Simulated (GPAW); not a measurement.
The Cl K edge of atom 2 in CdCl2 (R-3m), with 3 Cd at 2.66 Å (pyramidal, site symmetry 3m), was computed in 2 ways: full core hole (charged cell) and no core hole. Program and functional: GPAW, LDA, Gaussian full width 0.9 eV up to 4 eV, rising linearly to 3.5 eV at 25 eV; cells of 3 and 12 atoms (the run without a hole in the smaller).

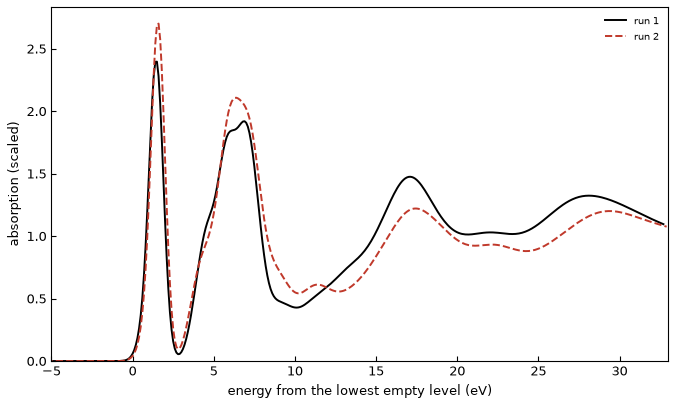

Each run is counted from its own lowest empty level or Fermi level and scaled to a mean of 1 over its first 20 eV.

The database entry behind the starting cell has ideal inner coordinates that were not refined, so it need not match the best structure at ambient conditions.

Which run is which?

Run 1: full core hole (charged cell) (area from −2 to 6 eV 5.8, main maxima 1.5 eV (2.40), 6.9 eV (1.92) and 17.1 eV (1.48)). Run 2: no core hole (area from −2 to 6 eV 6.1, main maxima 1.6 eV (2.70), 6.4 eV (2.11), 11.4 eV (0.61) and 17.4 eV (1.22)). With each curve scaled to its own mean, the area from −2 to 6 eV with the hole is 5.8 against 6.1, and the centre of weight from −1 to 20 eV moves by +0.6 eV (first and strongest maxima below 20 eV: 1.6 eV (2.70), 6.4 eV (2.11) and 17.4 eV (1.22) without the hole, 1.5 eV (2.40), 6.9 eV (1.92) and 17.1 eV (1.48) with it); the shape changes all the same, by 16 % r.m.s.

Run times and hardware (GPAW, LDA, CdCl2, cutoff 430 eV), all on 4 MPI ranks of Arm Neoverse V2, shared host:

| run | atoms | k-mesh | spectrum's k-mesh | empty bands | core hole | wall time |
| --- | --- | --- | --- | --- | --- | --- |
| SCF | 3 | 8×8×8 | – | – | – | 30 s |
| core-level spectrum | 3 | 8×8×8 | 7×7×7 | 48 | – | 88 s |
| core-level spectrum | 12 | 3×3×3 | 4×4×4 | 180 | FCH | 5.1 min |

[Hosts, paths, dates, database ids (printed as entryN), source tags and the programs' standing remarks are cut or masked in the printed files.]

[Lists of maxima count a maximum above −3 eV only where it reaches 4 % of the highest in the window and stands out from its surroundings by 2 % of it (1.5 % where it reaches 55 %); shoulders and weaker maxima are passed over, and of the rest the first, up to two pre-edge ones and the few strongest are named.]
